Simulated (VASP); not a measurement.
# Single-point calculation of GaN

The run: single-point calculation of GaN (4 atoms in the cell). Method and program: Kohn-Sham DFT of a periodic cell, PBE, VASP PAW PBE potentials, minimal, no spin polarisation (VASP 6.6.1).

The structure derives from an entry of the Crystallography Open Database. It belongs to a series of runs on one base structure; here: grid = ENCUT=350 k=8x8x5 ISMEAR=0 SIGMA=0.05 PREC=Accurate EDIFF=1e-07 LREAL=False ADDGRID=False LASPH=True.

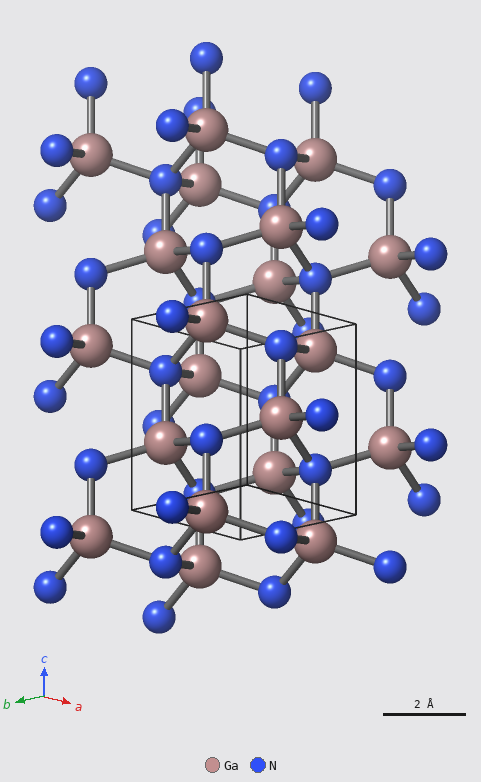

The input geometry (ball-and-stick view of the cell of the calculation, repeated 2 × 2 × 2, seen at an oblique angle; bonded neighbours outside the cell are drawn too). Near neighbours in the crystal (not all of them lie inside the picture): Ga has 4 N at 1.94 to 1.95 Å; N has 4 Ga at 1.94 to 1.95 Å.

INCAR:
```
PREC = Accurate
ENCUT = 350
EDIFF = 1E-7
ISMEAR = 0
SIGMA = 0.05
LREAL = F
LASPH = T
NELM = 100
ALGO = Normal
ISIF = 2
LWAVE = F
LCHARG = F
GGA = PE
ADDGRID = F
```

KPOINTS:
```
Automatic mesh
0
Gamma
  8 8 5
```

POSCAR:
```
GaN
1.0
    3.1800000000      0.0000000000      0.0000000000
   -1.5900000000      2.7539607840      0.0000000000
    0.0000000000      0.0000000000      5.1660000000
Ga N
2 2
Direct
    0.6666666667      0.3333333333      0.5000000000
    0.3333333333      0.6666666667      0.0000000000
    0.6666666667      0.3333333333      0.8750000000
    0.3333333333      0.6666666667      0.3750000000
```

Launch command:
```bash
cat potpaw_PBE.64/Ga/POTCAR potpaw_PBE.64/N/POTCAR > POTCAR
mpirun -np 1 vasp_std > vasp.out
```

OSZICAR:
```
N       E                     dE             d eps       ncg     rms          rms(c)
DAV:   1     0.445885739874E+02    0.44589E+02   -0.60438E+03   720   0.866E+02
DAV:   2    -0.252344435293E+02   -0.69823E+02   -0.64125E+02  1036   0.190E+02
DAV:   3    -0.282470782372E+02   -0.30126E+01   -0.29961E+01   952   0.437E+01
DAV:   4    -0.282722359071E+02   -0.25158E-01   -0.25144E-01   836   0.420E+00
DAV:   5    -0.282726621825E+02   -0.42628E-03   -0.42624E-03   924   0.497E-01    0.131E+01
DAV:   6    -0.242966115668E+02    0.39761E+01   -0.14068E+01   852   0.274E+01    0.555E+00
DAV:   7    -0.242542483817E+02    0.42363E-01   -0.71114E-01   784   0.624E+00    0.321E+00
DAV:   8    -0.241990745485E+02    0.55174E-01   -0.59862E-02   856   0.236E+00    0.456E-01
DAV:   9    -0.241956278277E+02    0.34467E-02   -0.10583E-02   928   0.808E-01    0.159E-01
DAV:  10    -0.241961167805E+02   -0.48895E-03   -0.13835E-03   824   0.278E-01    0.515E-02
DAV:  11    -0.241961005255E+02    0.16255E-04   -0.11819E-04   900   0.835E-02    0.134E-02
DAV:  12    -0.241961020257E+02   -0.15002E-05   -0.71974E-06   832   0.222E-02    0.551E-03
DAV:  13    -0.241961017691E+02    0.25661E-06   -0.10311E-06   892   0.760E-03    0.381E-03
DAV:  14    -0.241961017843E+02   -0.15257E-07   -0.23979E-07   792   0.376E-03
   1 F= -.24196102E+02 E0= -.24196102E+02  d E =-.371898E-18
```

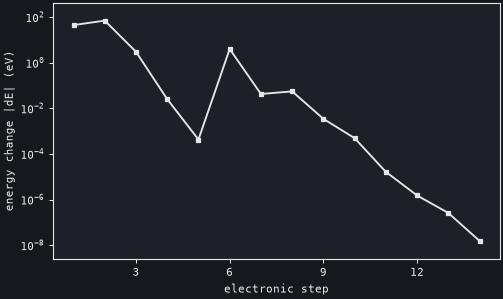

Convergence of the self-consistent field: energy change |dE| against the electronic step. It takes 14 electronic steps. The density is held fixed in the first few steps, and dE rises again when its update begins.

Parts of OUTCAR:
```
PREC = Accurate
   ENCUT = 350
   EDIFF = 1E-7
   ISMEAR = 0
   LREAL = F
   LASPH = T
   NELM = 100
   ISIF = 2
   GGA = PE

 Found     30 irreducible k-points:

 Following reciprocal coordinates:
            Coordinates               Weight
  0.000000  0.000000  0.000000      1.000000
  0.125000  0.000000  0.000000      6.000000
  0.250000  0.000000  0.000000      6.000000
  0.375000 -0.000000  0.000000      6.000000
  0.500000  0.000000  0.000000      3.000000
  0.125000  0.125000  0.000000      6.000000
   k-points           NKPTS =     30   k-points in BZ     NKDIM =     30   number of bands    NBANDS=     12
   number of dos      NEDOS =    301   number of ions     NIONS =      4
   total plane-waves  NPLWV =  12800
   dimension x,y,z NGX =    20 NGY =   20 NGZ =   32
   dimension x,y,z NGXF=    40 NGYF=   40 NGZF=   64
   ions per type =               2   2
   NGX,Y,Z   is equivalent  to a cutoff of  10.46, 10.46, 10.30 a.u.
   NGXF,Y,Z  is equivalent  to a cutoff of  20.91, 20.91, 20.60 a.u.
 SYSTEM =  unknown system
   PREC   = accura    normal or accurate (medium, high low for compatibility)
   ISTART =      0    job   : 0-new  1-cont  2-samecut
   ICHARG =      2    charge: 1-file 2-atom 10-const
   ISPIN  =      1    spin polarized calculation?
   LNONCOLLINEAR =      F non collinear calculations
   LSORBIT =      F    spin-orbit coupling
   LASPH  =      T    aspherical Exc in radial PAW
   ENCUT  =  350.0 eV  25.72 Ry    5.07 a.u.   4.85  4.85  7.88*2*pi/ulx,y,z
   NELM   =    100;   NELMIN=  2; NELMDL= -5     # of ELM steps
   EDIFF  = 0.1E-06   stopping-criterion for ELM
   LREAL  =      F    real-space projection
   EDIFFG = 0.1E-05   stopping-criterion for IOM
   NSW    =      0    number of steps for IOM
   IBRION =     -1    ionic relax: 0-MD 1-quasi-New 2-CG
   NFREE  =      0    steps in history (QN), initial steepest desc. (CG)
   ISIF   =      2    stress and relaxation
   ISYM   =      2    0-nonsym 1-usesym 2-fastsym
   POTIM  = 0.5000    time-step for ionic-motion
   TEBEG  =    0.0;   TEEND  =   0.0 temperature during run
   PSTRESS=    0.0 pullay stress
   NELECT =      16.0000    total number of electrons
   NUPDOWN=      -1.0000    fix difference up-down
   EMIN   =  10.00;   EMAX   =-10.00  energy-range for DOS
   EFERMI =   0.00;   METHOD = LEGACY
   ISMEAR =     0;   SIGMA  =   0.05  broadening in eV -4-tet -1-fermi 0-gaus
   EFERMI_NEDOS =   21; number of points for ismear=-14 and -15
   IALGO  =     38    algorithm
   IMIX   =      4    mixing-type and parameters
     AMIX     =   0.40;   BMIX     =  1.00
     AMIX_MAG =   1.60;   BMIX_MAG =  1.00
  volume/ion in A,a.u.               =      11.31        76.33
  Fermi-wavevector in a.u.,A,eV,Ry     =   1.157715  2.187764 18.235949  1.340304
  Thomas-Fermi vector in A             =   2.294324
   LORBIT       =      0    0 simple, 1 ext, 2 COOP (PROOUT), +10 PAW based schemes
   GGA     = PE    functional components
   LHFCALC =     F    Hartree Fock is set to
   AEXX    =    0.0000 exact exchange contribution
   IVDW    =     0    specifies the selected vdW correction
   LEPSILON=     F    determine dielectric tensor
   LRPA    =     F    only Hartree local field effects (RPA)
 non-spin polarized calculation
 Gauss-broadening in eV      SIGMA  =   0.05
  energy-cutoff  :      350.00
  volume of cell :       45.24
 maximum number of plane-waves:       687
 NGX is ok and might be reduce to    20
   NGX =  9   NGY =  9   NGZ = 15

 number of electron      15.9999988 magnetization

 Free energy of the ion-electron system (eV)
  ---------------------------------------------------
  ext. energy  EPLUGINS =         0.00000000
  ---------------------------------------------------
  free energy    TOTEN  =       -24.19610178 eV

  energy without entropy =      -24.19610178  energy(sigma->0) =      -24.19610178

 E-fermi :   3.3734     XC(G=0): -10.9106     alpha+bet :-11.1852

 val. band max:        3.0827030929   @ k =   0.0000   0.0000   0.0000
 cond. band min:       5.1053564966   @ k =   0.0000   0.0000   0.0000
 fundamental gap:      2.0226534037
 Fermi energy:         3.3733584897

 k-point     1 :       0.0000    0.0000    0.0000
  band No.  band energies     occupation
      1     -12.9478      2.00000
      2     -10.5439      2.00000
      3      -4.0055      2.00000
      4       2.0219      2.00000
      5       2.0219      2.00000
      6       3.0355      2.00000
      7       3.0827      2.00000
      8       3.0827      2.00000
      9       5.1054      0.00000
     10       7.4845      0.00000
     11      12.4244      0.00000
     12      13.1335      0.00000

 k-point     2 :       0.1250    0.0000    0.0000
  band No.  band energies     occupation
      1     -12.7337      2.00000
      2     -10.4040      2.00000
      3      -3.7798      2.00000
      4       0.9657      2.00000
      5       1.7265      2.00000
      6       1.9062      2.00000
      7       2.8777      2.00000
      8       2.9553      2.00000
      9       6.1599      0.00000
     10       8.3553      0.00000
     11      11.8597      0.00000
     12      12.3741      0.00000

 k-point     3 :       0.2500    0.0000    0.0000
  band No.  band energies     occupation
      1     -12.1248      2.00000
      2     -10.0634      2.00000
      3      -3.1830      2.00000
      4      -0.9640      2.00000
      5       0.1561      2.00000
      6       1.0868      2.00000
      7       2.3456      2.00000
      8       2.5937      2.00000
      9       7.4953      0.00000
     10       9.1757      0.00000
     11      10.5896      0.00000
     12      11.7767      0.00000

 k-point     4 :       0.3750   -0.0000    0.0000
  band No.  band energies     occupation
      1     -11.2655      2.00000
      2      -9.7969      2.00000
      3      -2.9903      2.00000
      4      -1.9266      2.00000
      5      -1.2532      2.00000
      6       0.5541      2.00000
      7       1.4609      2.00000
      8       2.2483      2.00000
      9       8.2110      0.00000
     10       8.8774      0.00000
     11       9.6308      0.00000
     12      11.7389      0.00000

 k-point     5 :       0.5000    0.0000    0.0000
  band No.  band energies     occupation
      1     -10.6873      2.00000
      2      -9.8467      2.00000
      3      -3.3987      2.00000
      4      -2.1974      2.00000
      5      -1.1591      2.00000
      6       0.3525      2.00000
      7       0.8127      2.00000
      8       2.1145      2.00000
      9       8.2549      0.00000
     10       8.7894      0.00000
     11       9.2521      0.00000
     12      11.8964      0.00000

 k-point     6 :       0.1250    0.1250    0.0000
  band No.  band energies     occupation
      1     -12.3210      2.00000
      2     -10.1616      2.00000
      3      -3.3643      2.00000
      4      -0.2071      2.00000
      5       0.3114      2.00000
      6       1.3552      2.00000
      7       2.5211      2.00000
      8       2.5473      2.00000
      9       7.2703      0.00000
     10       9.4423      0.00000
     11      11.2239      0.00000
     12      11.2388      0.00000

 [... further k-points ...]

------------------------ aborting loop because EDIFF is reached ----------------------------------------

  FORCE on cell =-STRESS in cart. coord.  units (eV):
  Direction    XX          YY          ZZ          XY          YZ          ZX
  --------------------------------------------------------------------------------------
  -------------------------------------------------------------------------------------
  Total        1.2370990      1.2370990      1.8488830      0.0000000      0.0000000      0.0000000
  in kB       43.8102517     43.8102517     65.4757873      0.0000000      0.0000000      0.0000000
  external PRESSURE =      51.0320969 kB  Pullay stress =       0.0000000 kB

 VOLUME and BASIS-vectors are now :
 -----------------------------------------------------------------------------
  energy-cutoff  :      350.00
  volume of cell :       45.24
      direct lattice vectors                 reciprocal lattice vectors
     3.180000000  0.000000000  0.000000000     0.314465409  0.181556688  0.000000000
    -1.590000000  2.753960784  0.000000000     0.000000000  0.363113377  0.000000000
     0.000000000  0.000000000  5.166000000     0.000000000  0.000000000  0.193573364

 POSITION                                       TOTAL-FORCE (eV/Angst)
 -----------------------------------------------------------------------------------
      1.59000      0.91799      2.58300        -0.000000      0.000000     -0.172810
     -0.00000      1.83597      0.00000         0.000000      0.000000     -0.172810
      1.59000      0.91799      4.52025        -0.000000     -0.000000      0.172810
     -0.00000      1.83597      1.93725         0.000000      0.000000      0.172810
 -----------------------------------------------------------------------------------
    total drift:                                0.000000      0.000000     -0.000930

  FREE ENERGIE OF THE ION-ELECTRON SYSTEM (eV)
  ---------------------------------------------------
  free  energy   TOTEN  =       -24.1961017843 eV

  energy  without entropy=      -24.1961017843  energy(sigma->0) =      -24.19610178
```

CONTCAR:
```
GaN
   1.00000000000000
     3.1800000000000002    0.0000000000000000    0.0000000000000000
    -1.5900000000000001    2.7539607840000002    0.0000000000000000
     0.0000000000000000    0.0000000000000000    5.1660000000000004
  Ga              N
     2     2
Direct
     0.6666666667000030    0.3333333332999970    0.5000000000000000
     0.3333333332999970    0.6666666667000030    0.0000000000000000
     0.6666666667000030    0.3333333332999970    0.8750000000000000
     0.3333333332999970    0.6666666667000030    0.3750000000000000

  0.00000000E+00  0.00000000E+00  0.00000000E+00
  0.00000000E+00  0.00000000E+00  0.00000000E+00
  0.00000000E+00  0.00000000E+00  0.00000000E+00
  0.00000000E+00  0.00000000E+00  0.00000000E+00
```

Key numbers:

```json
{"quantity": "outcome", "value": "converged"}
{"quantity": "space group (tolerance 0.01 Å)", "value": "P6₃mc (186)"}
{"quantity": "electrons treated", "value": "16"}
{"quantity": "free energy", "value": "−24.1961 eV"}
{"quantity": "Fermi energy", "value": "3.373 eV"}
{"quantity": "gap on the k-point mesh", "value": "2.02 eV"}
{"quantity": "pressure", "value": "5.10 GPa"}
{"quantity": "largest force (length of the vector)", "value": "0.173 eV/Å"}
{"quantity": "hardware", "value": "1 thread of Intel Xeon (Granite Rapids), 120 GiB of memory available, shared host"}
{"quantity": "wall time", "value": "6 s"}
{"quantity": "peak memory", "value": "0.13 GiB"}
```

Settings chosen away from the usual ones: grid = ENCUT=350 k=8x8x5 ISMEAR=0 SIGMA=0.05 PREC=Accurate EDIFF=1e-07 LREAL=False ADDGRID=False LASPH=True. The settings depart from the standard set-up of this series, which can bear on the numbers.
